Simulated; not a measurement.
# The substitutional impurity Pt_Zn in ZnO (P6_3mc) at charge 0, part 2 of 2

One charge state (0) of a substitutional impurity in ZnO (P6_3mc), run in a cell of 72 host atoms with 1 Zn taken out and 1 Pt put in.

Plane-wave PAW DFT, r2SCAN; relaxation and single points of a defect supercell.

So far: The structure; Geometry, r2SCAN.

### Step 2. Geometry, r2SCAN (continued)

Level of this step: plane-wave PAW DFT, r2SCAN; relaxation of all atoms of a defect supercell; PAW set soft_1.

Step by step:

```
step  energy less that of the first step (eV)  largest force component (eV/Å)
   1                                   0.0000                          3.4596
   2                                  -1.4811                          1.2186
   3                                  -1.9836                          0.8942
   4                                  -2.0130                          0.4412
   5                                  -2.0628                          0.1104
   6                                  -2.0722                          0.1222
   7                                  -2.1220                          0.6284
   8                                  -2.1448                          0.8119
   9                                  -2.2963                          0.3379
  10                                  -2.3295                          0.1337
  11                                  -2.3329                          0.0509
  12                                  -2.3327                          0.0437
  13                                  -2.3335                          0.0070
```

Relaxation step 12 was tried and not accepted.

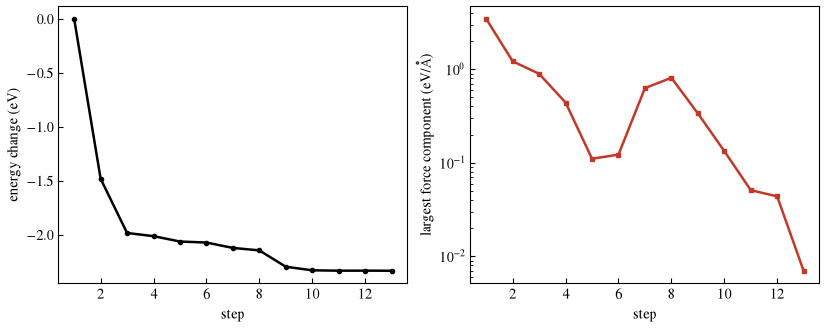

Energy and largest force along the relaxation.

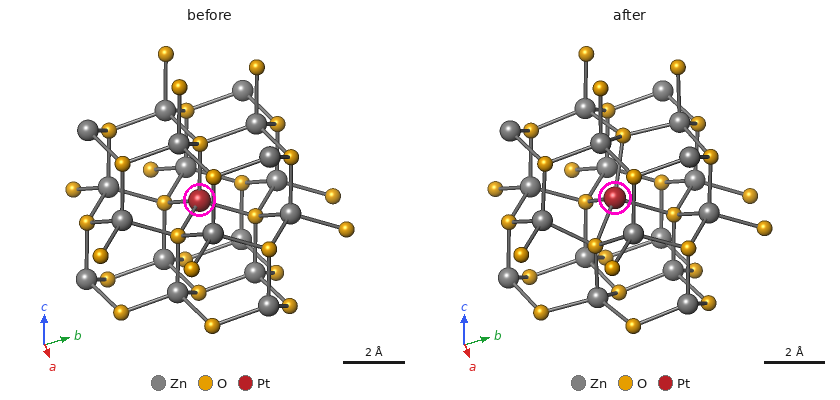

Before and after: the atoms that start within 5 Å of the centre. Pt38, which moves most, is ringed if it is among them.

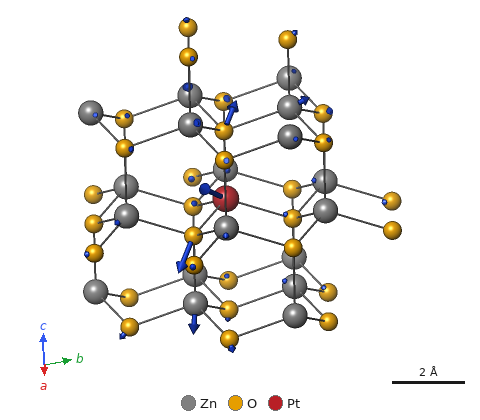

Displacements in the relaxation from the typed sites near the centre, exaggerated; the longest in the cell stands for 0.52 Å.

The atoms that moved most (Å, from the sites as typed, ahead of the random displacement):

```
atom      dx      dy      dz  length
Pt38   0.405  -0.232   0.225   0.518
 O35   0.259  -0.150  -0.291   0.417
 O40  -0.201   0.118   0.228   0.326
Zn33   0.039  -0.022  -0.235   0.239
Zn45  -0.053   0.131   0.051   0.150
Zn13  -0.138  -0.019   0.050   0.148
Zn37  -0.085   0.049  -0.009   0.099
 O60   0.059   0.019  -0.069   0.093
```

The largest force component ends at 0.0070 eV/Å, within the tolerance of 0.02 eV/Å. The energy fell by 2.33 eV, counted from the randomly displaced start.

Neighbours of Pt38 at the end:

```
atom  distance (Å)
 O35         2.050
 O40         2.100
 O43         2.252
 O11         2.253
Zn37         2.706
Zn62         2.907
Zn30         2.910
Zn70         3.260
 Zn6         3.262
 O64         3.287
 O32         3.288
```

### Step 3. Single point on the relaxed structure

The relaxed structure is kept and the sampling changed to a 2×2×2 shifted mesh. This run also reports how far each state near the gap is spread, and the spin density at the nuclei.

The sampling is now a 2×2×2 shifted mesh.

File q0_M2.point/input.yaml:

```yaml
crystal:
  checkpoint: "../q0_M2.relax.run"
  host: checkpoint
basis:
  ecutwfc: 500
  xc_grid: 2
hamiltonian:
  xc: r2scan
  pseudopotentials: { kind: paw, paw: { folder: soft_1 } }
kpoints:
  mp_grid: { grid: [2, 2, 2], shift: [0.5, 0.5, 0.5] }
magnetization:
  spin_polarized: true
  initial_magnetization: 2
  spin_locking: { lock_magnetization: hard }
scf:
  occupations: { method: fermi_dirac, width: 0.01 }
  max_iter: 80
output:
  forces: true
  eigenvalues: true
  charged_corrections:
    epsilon: [5.3, 5.3, 5.34]
    static_epsilon: [10.07, 10.07, 10.93]
    defect_position: [0.444444, 0.555556, 0.500209]
  eigenstates: { localisation: true }
  populations: true
  efg: {}
  band_densities: [{ bands: [v1, v1] }, { bands: [c1, c1] }]
  write_density: true
  write_potential: true
  volumetric_format: npy
checkpoint:
  read: "../q0_M2.relax.run"
  write: "../q0_M2.point.run"
  compress: false
  write_wavefunctions: false
  write_every: 100000
```

Command:

```bash
$ dft run input.yaml --threads 4 --pin off --max-ram 15073MiB --backend cpu --events-out ev --progress --plain --runs-dir out
```

Numbers of over 12 decimals in the logs are rounded to 6 here.

Output:

```text
[...]
crystal.checkpoint: the structure is that of <dir>, a `relax` run, at its step 13: its result, under r2scan at a charge of 0 e; 72 atoms read, 0 with a starting moment; crystal.structure_sha256 for this input is
Pt: output.efg is read without spin–orbit coupling, which moves field gradients at and beside such atoms by some per cent and up to a factor of two; PAW files take it under magnetization.noncollinear and magnetization.spin_orbit
[...]
Crystal: 72 atoms, lattice volume = 850.248 Å³
Basis set: ecut = 500 eV, 21561 PW (Γ), exchange–correlation on 144×144×160 points (8 copies of the dense FFT grid, shifted against one another)
Bands: 400, of which v1, the nominal top of the filled ones, is band 327 counted from 1 (326 counted from 0)
Symmetry: 1 space group operations
[...]
k-points: 4 of 8 (time reversal used)
[...]
Stability of the state it starts from, as read at its close in the collinear treatment: not read, because the mixer in use, unlike msr1, does not test its closes by its own steps (another_mixer); its run was given moments
Starting moments: Σ|m| = 2 μB on 72 of 72 sites; this step starts from the density that it was given
[...]
SCF iter   9: F=-149424.839674 eV  HF=-149424.839674 eV  |F-HF|=8.82e-9  |Δ(HF+E_count)|=   2.88e-9  Δρ=1.94e-6 (↑1.90e-6 ↓1.94e-6)  dr2=8.23e-8  dr2_τ=9.40e-10  dr2_m=1.17e-9  M=2.000 μB ∫|m|=2.173 μB  ethr=1.53e-11  ⟨swp⟩=8.0  Hψ=17576  notcnv=0
SCF 1 converged in 9 iterations: F = -149424.839674 eV  dr2 = 8.23e-8
[...]
this state was not tested for a lower state beside it, because the mixer in use, unlike msr1, does not test its closes by its own steps (another_mixer; see scf.mixing.algorithm and scf.lower_state_search)
SCF converged after 9 iterations
Magnetization: 2.0000 μB (328.0000 up, 326.0000 down)
Absolute magnetization: 2.1799 μB (∫|ρ↑−ρ↓|, with the PAW one-centre terms)
[...]
Per-site moments (μB) at R_I (Å): [(0.000183304, 0.810756), (0.000212544, 0.808026), (0.00522383, 0.809013), [... 69 left out ...]
Free energy (F): -149424.839674 eV
[...]
Internal energy: -149424.839674 eV  (E = F + TS)
E sigma→0 (E₀):  -149424.839674 eV
Fermi energy:    8.278785 (↑ 8.468986, ↓ 8.278782) eV
[...]
--- Forces (eV/Å), atoms counted from 1 ---
  atom   1  Zn    -0.01033449     0.00160396     0.00590336
  atom   2  Zn     0.00894759    -0.00823396     0.00355659
  [... 6 atoms left out ...]
  atom   9  Zn    -0.00917648     0.00397344    -0.00714234
  [... 1 atom left out ...]
  atom  11  O      0.01561958    -0.01858399     0.01172468
  [... 2 atoms left out ...]
  atom  14  Zn    -0.00314996     0.00136444     0.01203799
  [... 20 atoms left out ...]
  atom  35  O     -0.01660767     0.01495335    -0.00832173
  [... 1 atom left out ...]
  atom  37  Zn     0.00329882     0.00069506     0.00675968
  atom  38  Pt     0.00458360    -0.01010692     0.01510121
  [... 1 atom left out ...]
  atom  40  O     -0.00714864    -0.00163405    -0.03860819
  atom  41  Zn    -0.00865242     0.00793980    -0.00481774
  [... 1 atom left out ...]
  atom  43  O      0.02445825    -0.00228247     0.01155954
  [... 2 atoms left out ...]
  atom  46  Zn    -0.00245159     0.00338936     0.01226306
  [... 26 atoms left out ...]
  max |Σ_I F_I| component: 4.31e-3 eV/Å
--- PAW observables at the nuclei: V_zz in 10²¹ V/m², potentials from the cell's mean, atoms counted from 1 ---
  [... 16 lines on atoms farther from the defect left out ...]
  atom   9  Zn V_zz =    -0.606122   η = 0.1553   by run symmetry: allowed
            electrostatic potential = -3946.062086 V   contact ρ = 169865.273052 e/Å³   contact ρ_s (e/Å³): all electrons -0.039228, valence -0.035803
  [... 2 lines on atoms farther from the defect left out ...]
  atom  11  O  V_zz =    +4.723427   η = 0.0500   by run symmetry: allowed
[...]
atom  14  Zn V_zz =    +0.961089   η = 0.4999   by run symmetry: allowed
[...]
atom  35  O  V_zz =    +3.256978   η = 0.1489   by run symmetry: allowed
[...]
atom  37  Zn V_zz =    -1.636828   η = 0.7037   by run symmetry: allowed
[...]
atom  38  Pt V_zz =   -30.999167   η = 0.6362   by run symmetry: allowed
[...]
atom  40  O  V_zz =    +4.068735   η = 0.3093   by run symmetry: allowed
[...]
atom  41  Zn V_zz =    -0.620232   η = 0.1267   by run symmetry: allowed
[...]
atom  43  O  V_zz =    +4.720616   η = 0.0509   by run symmetry: allowed
[...]
atom  46  Zn V_zz =    +0.966800   η = 0.5009   by run symmetry: allowed
[...]
--- Band table (eV; the first three rows and the last of 8) ---
[...]
[... further k-points left out ...]
--- Löwdin populations: 72 sites ---
  site symbol       q [e]    m [muB]
     0     Zn     10.5173     0.0001
     1     Zn     10.5170     0.0001
  [... 6 atoms left out ...]
     8     Zn     10.5140     0.0015
  [... 1 atom left out ...]
    10      O      7.1734     0.2324
  [... 2 atoms left out ...]
    13     Zn     10.5129     0.0018
  [... 20 atoms left out ...]
    34      O      7.1557     0.0931
  [... 1 atom left out ...]
    36     Zn     10.5332     0.0084
    37     Pt     17.2168     1.1740
  [... 1 atom left out ...]
    39      O      7.1801     0.0741
    40     Zn     10.5140     0.0015
  [... 1 atom left out ...]
    42      O      7.1734     0.2324
  [... 2 atoms left out ...]
    45     Zn     10.5129     0.0018
  [... 26 atoms left out ...]
  spilling = 0.009074 (of n_electrons = 654.000000)
--- Band densities, each state counted as filled ---
  window                                       electrons  max residual (eV)  cut levels
  bands: [v1, v1]                    1.000000 + 1.000000             1.6e-4           0
  bands: [c1, c1]                    1.000000 + 1.000000             1.6e-4           0
```

Run time: 7.8 min. Hardware: 4 threads of Arm Neoverse V1, shared host; peak memory 8.3 GiB; 31 min of CPU time.

Under r2SCAN at a 2×2×2 shifted mesh the largest force component on this structure is 0.04 eV/Å.

From eigenstates.tsv, first k-point; energies on the run's zero. The participation number counts the atoms that a state is spread over, of 72; bands count from 0.

```
spin  band  energy (eV)  occupation  participation  largest share on  share
down   320        6.720        1.00           53.6               O28   0.04
down   321        6.831        1.00           58.0              Pt38   0.04
down   322        6.882        1.00           48.1              Pt38   0.08
down   323        6.995        1.00            7.7              Pt38   0.33
down   324        7.242        1.00            3.8              Pt38   0.49
down   325        7.806        1.00            3.4              Pt38   0.51
down   326        8.750        0.00            2.7              Pt38   0.59
down   327        9.008        0.00            4.4              Pt38   0.45
down   328        9.830        0.00           62.6              Pt38   0.06
down   329       10.636        0.00           59.4              Pt38   0.04
down   330       10.736        0.00           61.1              Zn42   0.02
  up   322        6.821        1.00           54.5              Pt38   0.05
  up   323        6.888        1.00           46.0              Pt38   0.08
  up   324        7.008        1.00            7.8              Pt38   0.33
  up   325        7.101        1.00            5.9              Pt38   0.36
  up   326        7.591        1.00            3.9              Pt38   0.47
  up   327        7.730        1.00            5.5              Pt38   0.39
  up   328        9.757        0.00           68.8              Pt38   0.03
  up   329       10.562        0.00           53.1              Pt38   0.05
  up   330       10.699        0.00           60.4              Zn42   0.02
  up   331       10.919        0.00           67.6              Pt38   0.03
  up   332       11.482        0.00           54.2              Pt38   0.05
```

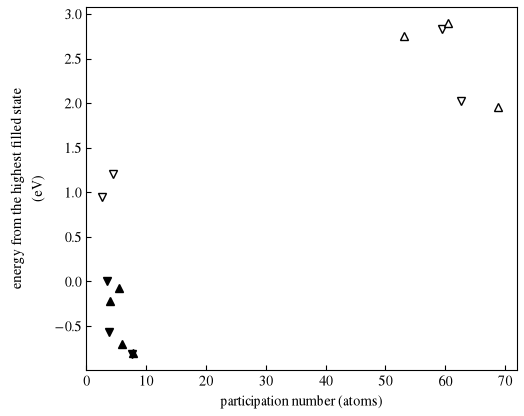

States next to the filling edge at the first k-point: energy against spread. Filled marks are occupied, open marks empty; triangles up and down are the spins.

Under r2SCAN at the first k-point of a 2×2×2 shifted mesh, the highest filled state is spin down, spread over 3 of 72 atoms, and the lowest empty one, 0.94 eV above it, is spin down, spread over 3 of 72 atoms.

Löwdin populations of the atoms near the centre, and their excess over far atoms of the same element, which can also hold differences between inequivalent host sites (the log counts sites from 0):

```
atom  distance from the centre (Å)  electrons  excess
Pt38                          0.52     17.217       -
 O11                          1.92      7.173  -0.143
 O43                          1.92      7.173  -0.143
 O40                          2.22      7.180  -0.136
 O35                          2.35      7.156  -0.160
Zn37                          3.14     10.533   0.015
 Zn9                          3.15     10.514  -0.004
Zn41                          3.15     10.514  -0.004
```

The largest moments in the atoms' spheres: Pt38 0.81, O11 0.19, O43 0.19, O35 0.08, O40 0.06, O64 0.03 μB.

Isotropic hyperfine couplings from the contact spin densities (Fermi contact term with core polarisation, no dipolar part), the largest:

```
atom  isotope  distance from the centre (Å)  contact spin density (e/Å³)  A (MHz)
Pt38    195Pt                          0.52                         23.1   1669.4
 O11      17O                          1.92                         1.17    -52.7
 O43      17O                          1.92                         1.17    -52.7
 O64      17O                          3.74                        0.242    -10.9
 O32      17O                          3.74                        0.241    -10.8
 O35      17O                          2.35                        0.186     -8.4
 O40      17O                          2.22                        0.166     -7.5
Zn62     67Zn                          3.29                       -0.305     -6.3
Zn30     67Zn                          3.29                       -0.304     -6.3
Zn37     67Zn                          3.14                       -0.214     -4.4
```

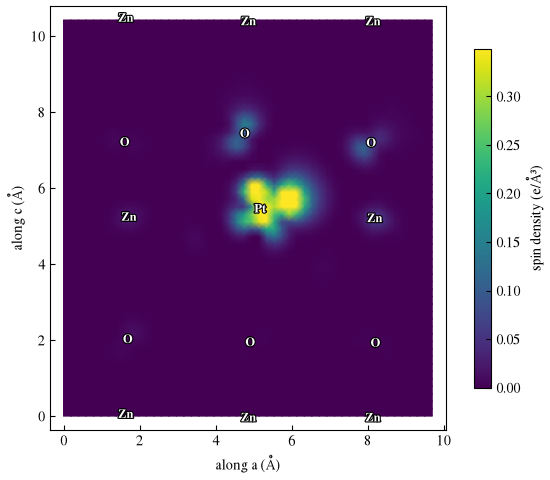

Spin density in the ac plane at fractional y = 0.556, through the centre, with atoms of Zn and O and Pt within 0.45 Å of it.

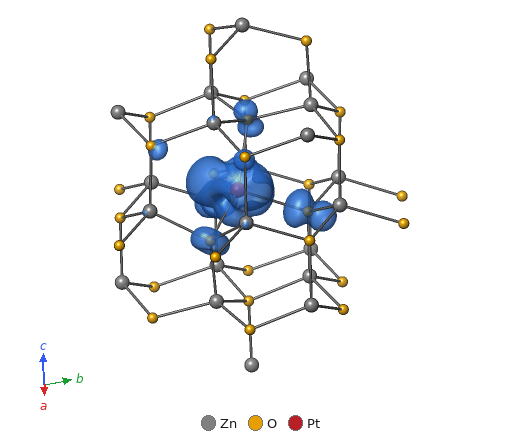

Surface of spin density = 0.047 e/Å³, which holds about 70 % of the integral of its size. Atoms within 5.5 Å of the centre are drawn.

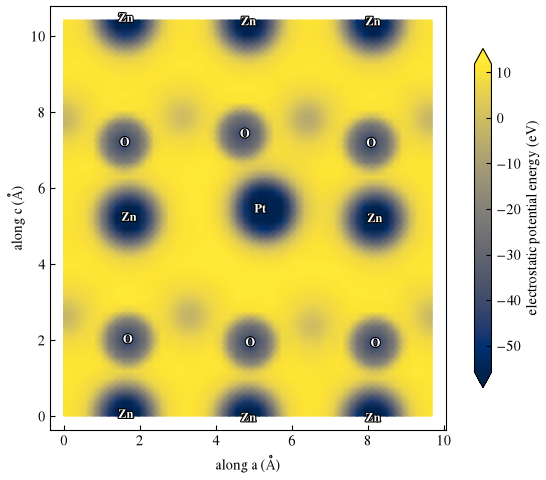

Electrostatic potential energy in the ac plane at fractional y = 0.556, through the centre, with atoms of Zn and O and Pt within 0.45 Å of it. With pseudopotentials it is smooth inside the atoms' cores, unlike the true potential.

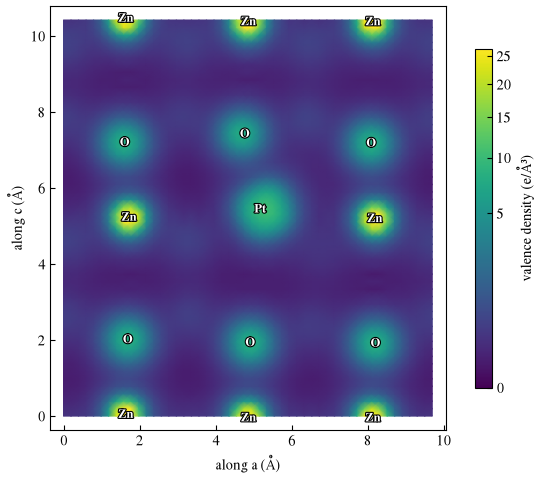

Valence density in the ac plane at fractional y = 0.556, through the centre, with atoms of Zn and O and Pt within 0.45 Å of it. It is the smooth field of the valence electrons, not physical close to the nuclei. The colour scale is stretched toward low values.

From the caveats of place-levels on the r2SCAN run of this state at a 2×2×2 shifted mesh, each cut to its opening words:

- charge 0 (2 μB): its displacements don't fall off away from the defect: farther atoms stand 0.036 Å off the host's places
- charge 0 (2 μB): flagged: stability check not made

### Step 4. Outcome

```yaml
charge: 0
total_moment: 2.00 μB, locked in the input
energy_gained_in_the_first_finished_relaxation_of_this_state_as_set_up: 2.33 eV, from the randomly displaced start
largest_displacement_from_the_ideal_sites: 0.52 Å
neighbours_of_pt38: O 2.05, O 2.10, O 2.25, O 2.25, Zn 2.71, Zn 2.91, Zn 2.91 Å
move_of_pt38_off_its_site: 0.52 Å
highest_filled_state_at_the_first_k_point: spin down, spread over 3 of 72 atoms
lowest_empty_state_at_the_first_k_point: 0.94 eV above it, spin down, spread over 3 of 72 atoms
largest_moment_in_an_atom_s_sphere: 0.81 μB on Pt38
largest_contact_hyperfine_coupling: 1669 MHz (195Pt, Pt38)
```

At charge 0 the cell relaxes by 2.33 eV from its start (a figure that depends in part on that start) in its first finished relaxation; after the last one (r2SCAN) atoms stand up to 0.52 Å from the ideal sites; at the first k-point the highest filled state is spread over 3 of 72 atoms and the lowest empty one lies 0.94 eV above it. place-levels (r2SCAN) holds charge 0 at 2 μB (lowest) and 0 μB (0.27 eV over the lowest), and puts (+1/0) at 0.44 eV and (0/−1) at 1.54 eV above the valence top, with a gap of 1.23 eV. The energy fell by 2.334 eV from the randomly displaced start; against the sites as typed, Pt38 ends farthest off, by 0.52 Å. Limits: r2SCAN makes the gap too small and tends to spread out bound carriers; spin–orbit coupling, which can matter with heavy atoms, is left out.

[Logs are printed without paths, hosts, clocks, repeated set-up lines and the standing remarks that a program may print on its own settings, such as how far it seeks lower states.]

[Hosts, paths, dates, database ids (printed as entryN), source tags and the programs' standing remarks are cut or masked in the printed files.]

[A defect's name tells the site on which it was built; relaxed atoms can leave that site.]

[For some hosts the program warned that the k-mesh of the response run may be too coarse for force constants and the static dielectric constant; such warnings are not shown here.]
